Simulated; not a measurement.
# V_O in ThSiO4 (I4_1/amd), charge 0, part 2 of 2

One charge state (0) of a vacancy in ThSiO4 (I4_1/amd), run in a cell of 96 host atoms with 1 O taken out.

Plane-wave PAW DFT, PBEsol; relaxation and single points of a defect supercell.

So far: Starting point; Relaxing the atoms, PBEsol.

## (3) Single point on the relaxed structure

Level of this step: plane-wave PAW DFT, PBEsol; single point of a supercell; PAW set soft_1.

The energy is taken again at one point at (¼, ¼, ¼), on the same structure. This run also reports how far each state near the gap is spread.

The sampling is now one point at (¼, ¼, ¼).

File q0.semi/input.yaml:

```yaml
crystal:
  checkpoint: "../q0.relax.run"
  host: checkpoint
basis:
  ecutwfc: 420
  xc_grid: 2
hamiltonian:
  xc: pbesol
  pseudopotentials: { kind: paw, paw: { folder: soft_1 }, xc_functional: pbe }
kpoints:
  mp_grid: { grid: [1, 1, 1], shift: [0.25, 0.25, 0.25] }
scf:
  occupations: { method: fermi_dirac, width: 0.01 }
  max_iter: 100
output:
  forces: true
  charged_corrections:
    epsilon: [3.7, 3.7, 3.93]
    static_epsilon: [13.49, 13.49, 12.0]
    defect_position: [0.583469, 0.672088, 0.588619]
  eigenvalues: true
  eigenstates: { localisation: true }
  populations: true
checkpoint:
  read: "../q0.relax.run"
  write: "../q0.semi.run"
  compress: false
  write_wavefunctions: false
  write_every: 100000
```

Launch:

```
$ dft run input.yaml --threads 4 --pin off --max-ram 17899MiB --backend cpu --events-out ev --progress --plain --runs-dir out
```

Numbers of over 12 decimals in the logs are rounded to 6 here.

The program printed:

```text
[...]
crystal.checkpoint: the structure is that of <dir>, a `relax` run, at its step 6: its result, under pbesol at a charge of 0 e; 95 atoms read, 0 with a starting moment; crystal.structure_sha256 for this input is
Th: projections on atomic orbitals take those of the free atom [Xe 4f14 5d10] 5f0 6s2 6p6 6d2 7s2, of charge +0.00 (hamiltonian.pseudopotentials.projection_atoms); [...]
[...]
Crystal: 95 atoms, lattice volume = 1281.617 Å³
Basis set: ecut = 420 eV, 25017 PW (Γ), exchange–correlation on 160×160×160 points (8 copies of the dense FFT grid, shifted against one another)
Bands: 412, of which v1, the nominal top of the filled ones, is band 317 counted from 1 (316 counted from 0)
Symmetry: 1 space group operations
[...]
k-points: 1
[...]
Stability of the state it starts from, as read at its close in the unpolarized treatment: not read negative (Ritz values of 1 − χ₀K, real part plus size of imaginary part, from 1.0 to 1.3, by its mixing steps under no symmetry)
[...]
iter 1 solved again at ethr=4.32e-7 eV; its pass at ethr=3.10e-3 eV (dr2=2.74e-3 eV) is discarded
[...]
SCF iter   6: F=-254424.717190 eV  HF=-254424.717190 eV  |F-HF|=7.22e-9  |Δ(HF+E_count)|=   1.28e-7  Δρ=1.84e-6  dr2=4.58e-8  ethr=1.58e-11  ⟨swp⟩=7.0  Hψ=1902  notcnv=0
SCF 1 converged in 6 iterations: F = -254424.717190 eV  dr2 = 4.58e-8
[...]
SCF converged after 6 iterations
Free energy (F): -254424.717190 eV
[...]
Internal energy: -254424.717190 eV  (E = F + TS)
E sigma→0 (E₀):  -254424.717190 eV
Fermi energy:    10.950493 eV
[...]
--- Forces (eV/Å), atoms counted from 1 ---
  atom   1  Th     0.00229841    -0.00173520     0.00061590
  atom   2  Th     0.00192222     0.00718355     0.00589661
  [... 6 atoms left out ...]
  atom   9  O     -0.00501726    -0.01090998    -0.02519229
  [... 32 atoms left out ...]
  atom  42  O     -0.00048021    -0.00772763     0.01470942
  [... 13 atoms left out ...]
  atom  56  O     -0.01745843     0.00096463    -0.01639507
  [... 15 atoms left out ...]
  atom  72  O     -0.00602831     0.01155385    -0.02442040
  [... 6 atoms left out ...]
  atom  79  O     -0.00490096     0.00301129     0.01948634
  [... 5 atoms left out ...]
  atom  85  Th     0.00698664     0.00182952    -0.00106648
  atom  86  Th    -0.00146369     0.00011001     0.02321217
  atom  87  Si     0.01262315    -0.00045923     0.03900904
  [... 1 atom left out ...]
  atom  89  O     -0.00494000    -0.00276760     0.01921055
  [... 4 atoms left out ...]
  atom  94  O     -0.00418981    -0.00089638    -0.00853228
  [... 1 atom left out ...]
  max |Σ_I F_I| component: 1.47e-4 eV/Å
--- Band table (eV) ---
[...]
--- Löwdin populations: 95 sites ---
  site symbol       q [e]
     0     Th     10.8142
     1     Th     10.8243
  [... 6 atoms left out ...]
     8      O      6.5898
  [... 32 atoms left out ...]
    41      O      6.6126
  [... 13 atoms left out ...]
    55      O      6.5879
  [... 15 atoms left out ...]
    71      O      6.5899
  [... 6 atoms left out ...]
    78      O      6.6157
  [... 5 atoms left out ...]
    84     Th     10.9157
    85     Th     10.8684
    86     Si      3.0307
  [... 1 atom left out ...]
    88      O      6.6158
  [... 4 atoms left out ...]
    93      O      6.6170
  [... 1 atom left out ...]
  spilling = 0.007219 (of n_electrons = 634.000000)
```

The job ended after 59 s (4 threads of Arm Neoverse V1, shared host; peak memory 2.8 GiB).

In the SCF lines HF is the Harris–Foulkes energy and dr2 the Hartree energy of the density residual, in eV; the loop may stop once dr2 is under the threshold and the program's other checks hold. Hψ counts applications of the Hamiltonian.

Under PBEsol at one point at (¼, ¼, ¼) the largest force component on this structure is 0.04 eV/Å.

From eigenstates.tsv, first k-point; energies on the run's zero. The participation number counts the atoms that a state is spread over, of 95; bands count from 0.

| spin | band | energy (eV) | occupation | participation | largest share on | share |
| --- | --- | --- | --- | --- | --- | --- |
| both | 311 | 7.211 | 2.00 | 17.3 | O9 | 0.14 |
| both | 312 | 7.290 | 2.00 | 41.8 | O45 | 0.05 |
| both | 313 | 7.319 | 2.00 | 40.2 | O32 | 0.06 |
| both | 314 | 7.326 | 2.00 | 42.5 | O20 | 0.05 |
| both | 315 | 7.346 | 2.00 | 25.3 | O56 | 0.11 |
| both | 316 | 9.400 | 2.00 | 4.3 | Si87 | 0.45 |
| both | 317 | 12.502 | 0.00 | 5.7 | Th86 | 0.38 |
| both | 318 | 12.534 | 0.00 | 6.9 | Th86 | 0.30 |
| both | 319 | 12.693 | 0.00 | 10.2 | Th86 | 0.26 |
| both | 320 | 12.717 | 0.00 | 20.7 | Th50 | 0.11 |
| both | 321 | 12.722 | 0.00 | 23.4 | Th50 | 0.08 |

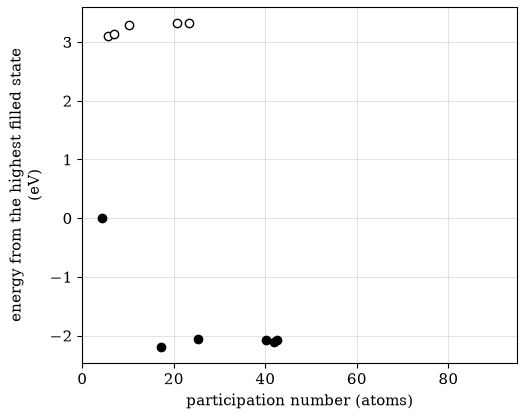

States next to the filling edge at the first k-point: energy against spread. Filled marks are occupied, open marks empty.

Under PBEsol at one point at (¼, ¼, ¼), the highest filled state is spread over 4 of 95 atoms, and the lowest empty one, 3.10 eV above it, is spread over 6 of 95 atoms.

Valence electrons by atom (Löwdin), nearest atoms first, with the excess over far atoms of the same element, which can also hold differences between inequivalent host sites (the log counts sites from 0):

| atom | distance from the centre (Å) | electrons | excess |
| --- | --- | --- | --- |
| Si87 | 1.44 | 3.031 | 0.609 |
| Th86 | 2.39 | 10.868 | 0.056 |
| O56 | 2.47 | 6.588 | -0.032 |
| Th85 | 2.48 | 10.916 | 0.103 |
| O9 | 2.74 | 6.590 | -0.030 |
| O72 | 2.74 | 6.590 | -0.030 |
| O94 | 2.76 | 6.617 | -0.003 |
| O79 | 3.03 | 6.616 | -0.004 |

From the caveats of place-levels on the PBEsol run of this state at one point at (¼, ¼, ¼), each cut to its opening words:

- charge 0: its displacements don't fall off away from the defect: farther atoms stand 0.013 Å off the host's places

## (4) Results

- charge: 0
- total moment: none, the run has no spin polarisation
- energy gained in the first finished relaxation of this state as set up: 2.54 eV, from the randomly displaced start
- largest displacement from the ideal sites: 0.21 Å
- atoms nearest to the centre: Si 1.44, Th 2.39, O 2.47, Th 2.48, O 2.74, O 2.74, O 2.76 Å
- highest filled state at the first k-point: spread over 4 of 95 atoms
- lowest empty state at the first k-point: 3.10 eV above it, spread over 6 of 95 atoms

What this shows: At charge 0 the cell relaxes by 2.54 eV from its start (a figure that depends in part on that start) in its first finished relaxation; after the last one (PBEsol) atoms stand up to 0.21 Å from the ideal sites; at the first k-point the highest filled state is spread over 4 of 95 atoms and the lowest empty one lies 3.10 eV above it. place-levels (PBEsol) holds charge 0 at 0 μB, and puts (+1/0) at 2.08 eV (no change of the lowest state) and (0/−1) at 5.00 eV above the valence top, with a gap of 4.99 eV. The energy fell by 2.540 eV from the randomly displaced start; against the sites as typed, Si87 ends farthest off, by 0.21 Å, once the mean shift is taken out. Limits: one k-point off the zone centre stands for the whole zone; PBEsol makes the gap too small and tends to spread out bound carriers; spin–orbit coupling, which can matter with heavy atoms, is left out.

[Logs are printed without paths, hosts, clocks, repeated set-up lines and the standing remarks that a program may print on its own settings, such as how far it seeks lower states.]

[Hosts, paths, dates, database ids (printed as entryN), source tags and the programs' standing remarks are cut or masked in the printed files.]

[A defect's name tells the site on which it was built; relaxed atoms can leave that site.]

[For some hosts the program warned that the k-mesh of the response run may be too coarse for force constants and the static dielectric constant; such warnings are not shown here.]
